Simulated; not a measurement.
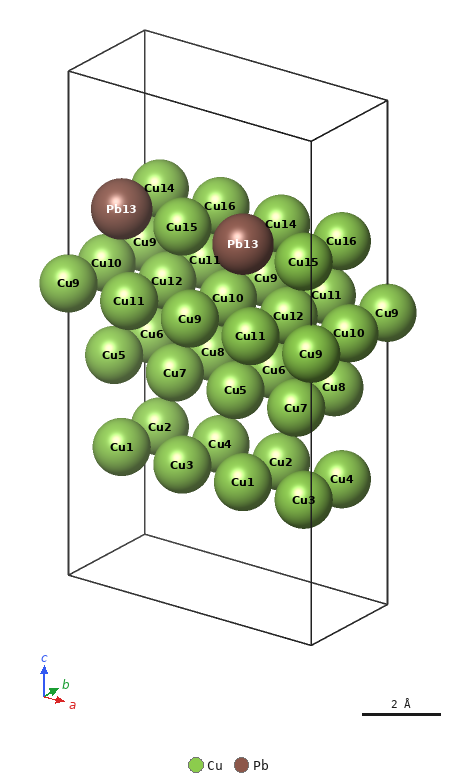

Fig. 1: The input geometry (spheres-only view of the 2 × 1 repeat of the cell, with the vacuum cut short, seen slightly off an axis; atoms are numbered from 1 in the order of the input). An atom can appear more than once, as a periodic image.

Run report: Cu15Pb, geometry relaxation (part 1 of 3)

Cu15Pb (slab, 16 atoms in the cell), computed with DFT LDA, scalar-relativistic, plane waves, PAW, no spin polarisation.

The structure derives from an entry of the Crystallography Open Database. The input holds or restrains some coordinates. Forces given for the steps count only the free coordinates. It belongs to a series of runs on one base structure; here: Pb in place of Cu, atoms relaxed. Figures and captions count atoms from 1; the log counts them from 0 in places.

**The input**
```yaml
crystal:
  lattice:
    - [5.11238202, 0.0, 0.0]
    - [-2.55619102, 4.42745272, 0.0]
    - [0.0, 0.0, 26.2613635166]
  atoms:
    - { symbol: Cu, position: [0.333333335, 0.166666665, 0.3807875396] }
    - { symbol: Cu, position: [0.333333335, 0.666666665, 0.3807875396] }
    - { symbol: Cu, position: [0.833333335, 0.166666665, 0.3807875396] }
    - { symbol: Cu, position: [0.833333335, 0.666666665, 0.3807875396] }
    - { symbol: Cu, position: [0.166666665, 0.333333335, 0.4602625132] }
    - { symbol: Cu, position: [0.166666665, 0.833333335, 0.4602625132] }
    - { symbol: Cu, position: [0.666666665, 0.333333335, 0.4602625132] }
    - { symbol: Cu, position: [0.666666665, 0.833333335, 0.4602625132] }
    - { symbol: Cu, position: [0.0, 0.0, 0.5397374868] }
    - { symbol: Cu, position: [0.0, 0.5, 0.5397374868] }
    - { symbol: Cu, position: [0.5, 0.0, 0.5397374868] }
    - { symbol: Cu, position: [0.5, 0.5, 0.5397374868] }
    - { symbol: Pb, position: [0.333333335, 0.166666665, 0.6192124604] }
    - { symbol: Cu, position: [0.333333335, 0.666666665, 0.6192124604] }
    - { symbol: Cu, position: [0.833333335, 0.166666665, 0.6192124604] }
    - { symbol: Cu, position: [0.833333335, 0.666666665, 0.6192124604] }
basis:
  ecutwfc: 420.0
  fft_grid_basis: typed
kpoints:
  mp_grid: { grid: [6, 6, 1] }
hamiltonian:
  xc: lda
  pseudopotentials: { kind: paw }
scf:
  occupations: { method: gaussian, width: 0.1 }
output:
  forces: true
  eigenvalues: true
efield:
  axis: 3
  dipole_correction: true
  ramp_width: 0.04
relax:
  adjacent_minimum: "off"
  f_tol: 0.04
  max_steps: 40
  constraints: [{ sites: [0, 1, 2, 3, 4, 5, 6, 7] }]
```

Launched with:
```bash
dft run input.yaml --threads 4 --pin off --max-ram 8847MiB --backend cpu --events-out ev --progress --plain --runs-dir out
```

**Output**
```
Warning: the atoms were moved onto the symmetric positions of the space group found under crystal.symmetry.tolerance 1.0e-5 (fractional; no operation is sought that the atoms, as they stand in a round, miss by more than twice it, and no atom is moved by as much as it), and the run uses the moved positions. Before a round's move an operation carried an atom to 3.20e-8 Å from where it should land, the largest such distance. Atom 0 (counting from 0) moved farthest, by 1.48e-8 Å; the longest move in fractions of the cell, of whichever atom, is 2.4e-4 of the tolerance, in 1 round. To run the atoms as typed, lower crystal.symmetry.tolerance until the operations that they miss are no longer found, or set crystal.symmetry.detect: false (a key that needs symmetry detection or time reversal refuses this as the deck is read). The positions used, in the order of the run's atom list: position: [0.33333333333333337, 0.16666666666666666, 0.3807875396]; position: [0.33333333333333337, 0.6666666666666666, 0.3807875396]; position: [0.8333333333333333, 0.16666666666666657, 0.3807875396]; position: [0.8333333333333333, 0.6666666666666666, 0.3807875396]; position: [0.1666666666666666, 0.33333333333333337, 0.4602625132]; position: [0.1666666666666666, 0.8333333333333333, 0.4602625132]; position: [0.6666666666666666, 0.33333333333333337, 0.4602625132]; position: [0.6666666666666666, 0.8333333333333333, 0.4602625132]; position: [-1.156482300084942e-18, -3.7007434119706026e-17, 0.5397374868]; position: [3.5850951819621084e-17, 0.5, 0.5397374868]; position: [0.5, -3.7007434119706026e-17, 0.5397374868]; position: [0.5, 0.5, 0.5397374868]; position: [0.33333333333333337, 0.16666666666666666, 0.6192124604]; position: [0.33333333333333337, 0.6666666666666666, 0.6192124604]; position: [0.8333333333333333, 0.16666666666666657, 0.6192124604]; position: [0.8333333333333333, 0.6666666666666666, 0.6192124604]; The lattice was moved too: crystal.lattice misses the space group found at crystal.symmetry.tolerance 1.0e-5 in a digit that the deck types, which is why this is a warning: making the lattice exact moves one of its numbers by a whole unit of that number's last typed decimal, or more. The operation that it misses by the most changes a squared length by the fraction 8.84e-9. The run uses the lattice that is a stretch of the typed one, with no rotation, onto the one that keeps every operation to a double's rounding (on a very oblique basis the stretch itself rounds by more); the deck's lattice vector that moved farthest moved by 1.13e-8 Å. To run the lattice as typed, set crystal.symmetry.tolerance under 4.32e-9, the least fraction by which an operation that the lattice misses changes a squared length (the same key also sets how far an atom may lie from its image, so lowering it can lose operations that the atoms keep only within it), or set crystal.symmetry.detect: false, as for the atoms. crystal.lattice made exact, in Å and degrees: [[5.112382029716341, 5.773502651712747e-9, 0.0], [-2.5561910198581703, 4.427452708698651, 0.0], [0.0, 0.0, 26.2613635166]]. Pasted over the deck's crystal.lattice, beside positions in fractional coordinates, it runs the same cell (given as lengths and angles, that cell in the form's own orientation, a rigid turn of the misfit's size from the one run here, for which a checkpoint.post_process_only pass over this run's state can be refused: where this run relaxes nothing, give such a pass this deck's own crystal.lattice, as typed; behind a relaxation, as crystal.lattice, the state's own cell, identity.cell in its checkpoint.json), and a matrix so pasted ends this notice, except on a very skew basis of the lattice, where the rounding of the pasted numbers themselves can read as a misfit: the cell is then moved again, and that move is told again. The lattice as run is in this notice's lattice.as_run_ang field (Run.prep()["deck_notices"] in Python, the deck_notice line of an events file, deck_notices of dft run --dry-run=json, or deck_notices in record.json in the deck's checkpoint.write directory).
Engine: dft, aarch64-unknown-linux-gnu
Pseudopotentials: kind: paw
Pseudopotential: Cu, paw, valence charge 19, recommended cutoff 420 eV (normal), Cu.paw
Pseudopotential: Pb, paw, valence charge 14, recommended cutoff 420 eV (normal), Pb.paw
Functional definition: SPW92
  exchange = slater_x
  correlation = pw_c
Crystal: 16 atoms, lattice volume = 594.421 Å³
Basis set: ecut = 420 eV, 11661 PW (Γ)
Bands: 180, of which v1, the nominal top of the filled ones, is band 150 counted from 1 (149 counted from 0)
Symmetry: 6 space group operations
Space group: P3m1 (ITA 156), of the structure as read, at distance tolerance 8.4e-5 Å
k-points: 7 of 36 (time reversal used)
Non-local potential: Cu, projectors of the file, l = 0: 3, l = 1: 2, l = 2: 3, l = 3: 1
Non-local potential: Pb, projectors of the file, l = 0: 2, l = 1: 2, l = 2: 2, l = 3: 2
PAW form: soft (Blöchl's): semilocal exchange-correlation on the pseudo side does not see the compensation charge
PAW frozen core: Cu, regenerated for the run's functional, and the local potential with it (the file was generated under x = pbe(κ = 0.804, μ = 0.2195149727645171), c = pbe(β = 0.06672455060314922))
PAW frozen core: Pb, regenerated for the run's functional, and the local potential with it (the file was generated under x = pbe(κ = 0.804, μ = 0.2195149727645171), c = pbe(β = 0.06672455060314922))
PAW one-centre angular grid: Cu, 590 points (default); XC on 64 Gauss nodes
PAW one-centre angular grid: Pb, 590 points (default); XC on 64 Gauss nodes
Initial density: superposition of atomic densities (neutral atoms: chi_scale 0, normalization atom), corrected by the library's trained network
Initial wavefunctions: pseudopotential atomic-orbital guess
Functional: x = slater, c = lda
SCF iter   1: F=—  HF=-109932.516762 eV  |F-HF|=—  |Δ(HF+E_count)|=         —  Δρ=1.28e-2  dr2=8.27e-1  ethr=1.77e-3  p=0.028 e·Å  D=8.57e-3 V/Å  ΔV_dip=-0.23 eV  dr2_dipole=1.23e-1  V_vac-E_F(+/−)=4.82/5.05 eV  ⟨swp⟩=8.3  Hψ=5927  notcnv=0  defer=88
efield: sawtooth ramp at fractional position 0.9800 (placed from the atoms, in the widest stretch of the axis that holds none; the zero of the levels goes with the place), width 0.0400; the density the first Hamiltonian is built on has a dipole p = 0.028 e·Å; the dipole correction subtracts the counter field D = 8.57e-3 V/Å, which shifts the + side's vacuum level by -0.23 eV against the − side's; the planar-averaged density in the ramp window peaks in size at 3.0e-5 e/Å³
preconditioner: auto → LDOS  [metal: Δε(μ)=0.011 eV  Ē_g=9.114 eV  σ=0.100 eV  W_gap=0.06  n_scr=122 (ndim 8)  ℏωp=20.4 eV  f_vac=0.636  D(μ)=13.52/eV (n_scr^D=94)  β→1.0]
SCF iter   2: F=—  HF=-109933.121333 eV  |F-HF|=—  |Δ(HF+E_count)|=   6.05e-1  Δρ=3.00e-2  dr2=2.92e0  ethr=2.77e-4  p=0.051 e·Å  D=1.56e-2 V/Å  ΔV_dip=-0.41 eV  dr2_dipole=1.40e-2  V_vac-E_F(+/−)=4.92/5.33 eV  ⟨swp⟩=3.0  Hψ=2768  notcnv=0  defer=156  recentre
SCF iter   3: F=—  HF=-109932.387879 eV  |F-HF|=—  |Δ(HF+E_count)|=   7.33e-1  Δρ=3.41e-3  dr2=1.32e-1  ethr=2.77e-4  p=0.038 e·Å  D=1.17e-2 V/Å  ΔV_dip=-0.31 eV  dr2_dipole=3.63e-2  V_vac-E_F(+/−)=4.84/5.14 eV  ⟨swp⟩=2.4  Hψ=2401  notcnv=0  defer=156
SCF iter   4: F=—  HF=-109932.377399 eV  |F-HF|=—  |Δ(HF+E_count)|=   1.05e-2  Δρ=1.72e-3  dr2=3.59e-2  ethr=4.41e-5  p=0.048 e·Å  D=1.47e-2 V/Å  ΔV_dip=-0.39 eV  dr2_dipole=8.27e-3  V_vac-E_F(+/−)=4.83/5.21 eV  ⟨swp⟩=2.1  Hψ=1897  notcnv=0  defer=156
SCF iter   5: F=—  HF=-109932.375303 eV  |F-HF|=—  |Δ(HF+E_count)|=   2.10e-3  Δρ=9.94e-4  dr2=6.08e-3  ethr=1.20e-5  p=0.052 e·Å  D=1.57e-2 V/Å  ΔV_dip=-0.41 eV  dr2_dipole=8.81e-4  V_vac-E_F(+/−)=4.83/5.24 eV  ⟨swp⟩=2.0  Hψ=1541  notcnv=0  defer=156
SCF iter   6: F=—  HF=-109932.375029 eV  |F-HF|=—  |Δ(HF+E_count)|=   2.74e-4  Δρ=5.22e-4  dr2=2.98e-3  ethr=2.04e-6  p=0.053 e·Å  D=1.62e-2 V/Å  ΔV_dip=-0.43 eV  dr2_dipole=5.84e-4  V_vac-E_F(+/−)=4.83/5.26 eV  ⟨swp⟩=2.0  Hψ=1651  notcnv=0  defer=156
SCF iter   7: F=—  HF=-109932.375022 eV  |F-HF|=—  |Δ(HF+E_count)|=   6.79e-6  Δρ=1.68e-4  dr2=2.56e-4  ethr=9.98e-7  p=0.055 e·Å  D=1.66e-2 V/Å  ΔV_dip=-0.44 eV  dr2_dipole=3.11e-5  V_vac-E_F(+/−)=4.84/5.28 eV  ⟨swp⟩=2.0  Hψ=1592  notcnv=0  defer=156
SCF iter   8: F=—  HF=-109932.375044 eV  |F-HF|=—  |Δ(HF+E_count)|=   2.23e-5  Δρ=1.48e-4  dr2=1.67e-4  ethr=8.55e-8  p=0.055 e·Å  D=1.67e-2 V/Å  ΔV_dip=-0.44 eV  dr2_dipole=8.93e-6  V_vac-E_F(+/−)=4.84/5.28 eV  ⟨swp⟩=2.3  Hψ=1726  notcnv=0  defer=156
SCF iter   9: F=-109932.375054 eV  HF=-109932.375057 eV  |F-HF|=2.29e-6  |Δ(HF+E_count)|=   1.24e-5  Δρ=6.27e-5  dr2=2.91e-5  ethr=1.34e-8  p=0.055 e·Å  D=1.66e-2 V/Å  ΔV_dip=-0.44 eV  dr2_dipole=1.52e-7  V_vac-E_F(+/−)=4.84/5.28 eV  ⟨swp⟩=16.9  Hψ=7849  notcnv=0
SCF 1 converged in 9 iterations: F = -109932.375054 eV  dr2 = 2.91e-5
  greatest PAW one-centre occupation: 1.000 electrons in one spin orbital (limit 2), on the Cu atom at site 15 (counted from 0), in its partial waves of l = 0
relax step   1: F+E_penalty+E_count = -109932.37505448 eV  Δ(F+E_penalty+E_count) = +0.000e0 eV  max|allowed force component| = 2.733e0 eV/Å  Δτ_max = 0.0000 Å  (9 SCF iters, dr2 threshold 4.00e-5 eV, accepted)
Initial density: handed on by an earlier stage of this run
Initial wavefunctions: those handed on with the density
iter 1 solved again at ethr=2.96e-5 eV; its pass at ethr=3.10e-3 eV (dr2=8.85e-2 eV) is discarded
SCF iter   1: F=—  HF=-109932.938468 eV  |F-HF|=—  |Δ(HF+E_count)|=         —  Δρ=5.30e-3  dr2=8.98e-2  ethr=2.96e-5  p=0.055 e·Å  D=1.66e-2 V/Å  ΔV_dip=-0.44 eV  dr2_dipole=3.52e-3  V_vac-E_F(+/−)=4.86/5.30 eV  ⟨swp⟩=2.0  Hψ=5065  notcnv=0  defer=153
efield: sawtooth ramp at fractional position 0.9800 (handed on by an earlier solve), width 0.0400; the density the first Hamiltonian is built on has a dipole p = 0.055 e·Å; the dipole correction subtracts the counter field D = 1.66e-2 V/Å, which shifts the + side's vacuum level by -0.44 eV against the − side's; the planar-averaged density in the ramp window peaks in size at 2.3e-5 e/Å³
preconditioner: auto → LDOS  [metal: Δε(μ)=0.017 eV  Ē_g=9.257 eV  σ=0.100 eV  W_gap=0.09  n_scr=122 (ndim 8)  ℏωp=20.4 eV  f_vac=0.635  D(μ)=14.40/eV (n_scr^D=94)  β→1.0]
SCF iter   2: F=—  HF=-109932.919624 eV  |F-HF|=—  |Δ(HF+E_count)|=   1.88e-2  Δρ=4.24e-3  dr2=8.30e-2  ethr=2.96e-5  p=0.056 e·Å  D=1.70e-2 V/Å  ΔV_dip=-0.45 eV  dr2_dipole=5.18e-4  V_vac-E_F(+/−)=4.84/5.28 eV  ⟨swp⟩=2.0  Hψ=2208  notcnv=0  defer=153
SCF iter   3: F=—  HF=-109932.907349 eV  |F-HF|=—  |Δ(HF+E_count)|=   1.23e-2  Δρ=2.90e-3  dr2=3.01e-2  ethr=2.77e-5  p=0.061 e·Å  D=1.86e-2 V/Å  ΔV_dip=-0.49 eV  dr2_dipole=4.09e-4  V_vac-E_F(+/−)=4.79/5.28 eV  ⟨swp⟩=2.0  Hψ=2185  notcnv=0  defer=153
SCF iter   4: F=—  HF=-109932.901185 eV  |F-HF|=—  |Δ(HF+E_count)|=   6.16e-3  Δρ=4.71e-4  dr2=1.77e-3  ethr=1.01e-5  p=0.061 e·Å  D=1.87e-2 V/Å  ΔV_dip=-0.49 eV  dr2_dipole=5.43e-7  V_vac-E_F(+/−)=4.79/5.28 eV  ⟨swp⟩=2.0  Hψ=2067  notcnv=0  defer=155
SCF iter   5: F=—  HF=-109932.901069 eV  |F-HF|=—  |Δ(HF+E_count)|=   1.16e-4  Δρ=3.04e-4  dr2=7.65e-4  ethr=5.91e-7  p=0.062 e·Å  D=1.90e-2 V/Å  ΔV_dip=-0.50 eV  dr2_dipole=7.48e-6  V_vac-E_F(+/−)=4.78/5.28 eV  ⟨swp⟩=2.9  Hψ=1922  notcnv=0  defer=155
SCF iter   6: F=—  HF=-109932.900992 eV  |F-HF|=—  |Δ(HF+E_count)|=   7.75e-5  Δρ=1.82e-4  dr2=4.35e-4  ethr=2.56e-7  p=0.063 e·Å  D=1.92e-2 V/Å  ΔV_dip=-0.50 eV  dr2_dipole=2.00e-5  V_vac-E_F(+/−)=4.77/5.28 eV  ⟨swp⟩=2.0  Hψ=1685  notcnv=0  defer=155
SCF iter   7: F=—  HF=-109932.900986 eV  |F-HF|=—  |Δ(HF+E_count)|=   5.20e-6  Δρ=9.20e-5  dr2=1.76e-4  ethr=1.45e-7  p=0.063 e·Å  D=1.93e-2 V/Å  ΔV_dip=-0.51 eV  dr2_dipole=2.26e-5  V_vac-E_F(+/−)=4.77/5.28 eV  ⟨swp⟩=1.6  Hψ=1273  notcnv=0  defer=155
SCF iter   8: F=-109932.900944 eV  HF=-109932.900998 eV  |F-HF|=5.43e-5  |Δ(HF+E_count)|=   1.14e-5  Δρ=7.42e-5  dr2=4.90e-5  ethr=3.34e-8  p=0.064 e·Å  D=1.95e-2 V/Å  ΔV_dip=-0.51 eV  dr2_dipole=8.40e-6  V_vac-E_F(+/−)=4.77/5.28 eV  ⟨swp⟩=13.3  Hψ=6203  notcnv=0
SCF 2 converged in 8 iterations: F = -109932.900944 eV  dr2 = 4.90e-5
[... from here on the iterations of each SCF are left out, up to the last one ...]
relax step   2: F+E_penalty+E_count = -109932.90094351 eV  Δ(F+E_penalty+E_count) = -5.259e-1 eV  max|allowed force component| = 1.483e0 eV/Å  Δτ_max = 0.1730 Å  (8 SCF iters, dr2 threshold 1.00e-4 eV, accepted)
efield: sawtooth ramp at fractional position 0.9800 (handed on by an earlier solve), width 0.0400; the density the first Hamiltonian is built on has a dipole p = 0.064 e·Å; the dipole correction subtracts the counter field D = 1.95e-2 V/Å, which shifts the + side's vacuum level by -0.51 eV against the − side's; the planar-averaged density in the ramp window peaks in size at 1.5e-5 e/Å³
preconditioner: auto → LDOS  [metal: Δε(μ)=0.026 eV  Ē_g=9.188 eV  σ=0.100 eV  W_gap=0.15  n_scr=122 (ndim 8)  ℏωp=20.4 eV  f_vac=0.634  D(μ)=14.01/eV (n_scr^D=94)  β→1.0]
SCF 3 converged in 8 iterations: F = -109933.286011 eV  dr2 = 9.98e-5
```

Cost: the LDA relaxation behind this (16 atoms in its input) took 2.5 min on 4 threads of Arm Neoverse V1, with a peak memory of 2.3 GiB. The host was shared with other jobs. The program was a development build.
